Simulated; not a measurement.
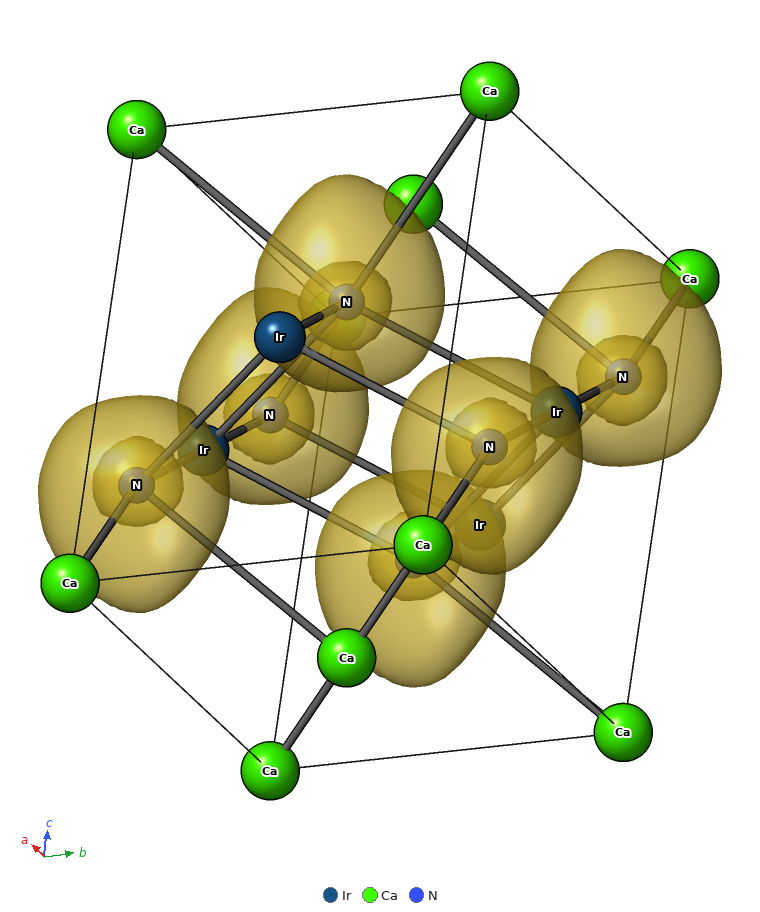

CaIrN$_{2}$. Isosurface of the ELF at 0.65 (yellow), seen at an oblique angle. Core shells and regions of very low density are left out. Sticks mark near contacts.

Space group C2/m; a structure from a database of computed crystals, not necessarily the ambient phase; computed pressure about −9 GPa in this cell.

The calculation used an electronic-structure code Kohn-Sham DFT of a periodic cell, PBE, built-in PAW.

In a PAW calculation such maps are meaningful between the atoms, not at the nuclei.

```xyz
8
Lattice="0.0000 -5.7118 0.0000 -3.4296 0.0000 0.0000 0.0000 1.9039 -5.0094" Properties=species:S:1:pos:R:3 pbc="T T T"
Ir   -1.7148    0.9520   -2.5047
Ir    0.0000   -1.9039   -2.5047
Ca   -1.7148   -2.8559    0.0000
Ca    0.0000    0.0000    0.0000
N    -1.7148   -0.9567   -1.5553
N     0.0000   -3.8126   -1.5553
N    -1.7148   -2.8512   -3.4541
N     0.0000    0.0047   -3.4541
```

Identify the bonds, lone pairs and shells in this picture.

Answer. At this value the surface marks out four regions wrapped around N (the valence shell of each), counted in one cell of 8 atoms. Regions shared between cells count once. Along the contacts the grid gives the following. Ir–N (2.13 Å): the ELF peaks at about 0.85 in the valence shell of N, 0.7 Å from its nucleus, and is about 0.25 at the midpoint. Ca–N (2.45 Å): the ELF peaks at about 0.80 in the valence shell of N, 0.6 Å from its nucleus, and is about 0.10 at the midpoint (no localised pair shows between them).

Timing: the PBE relaxation behind this (4 atoms in its input) took 3 s on 2 threads of AMD EPYC 9R45 (Zen 5), with a peak memory of 0.47 GiB. Command: `dft run input.yaml --threads 2 --pin off --max-ram 5632MiB --backend cpu --events-out ev --progress --plain --runs-dir out`. The host was shared, so the time is rough. The program was a development build.
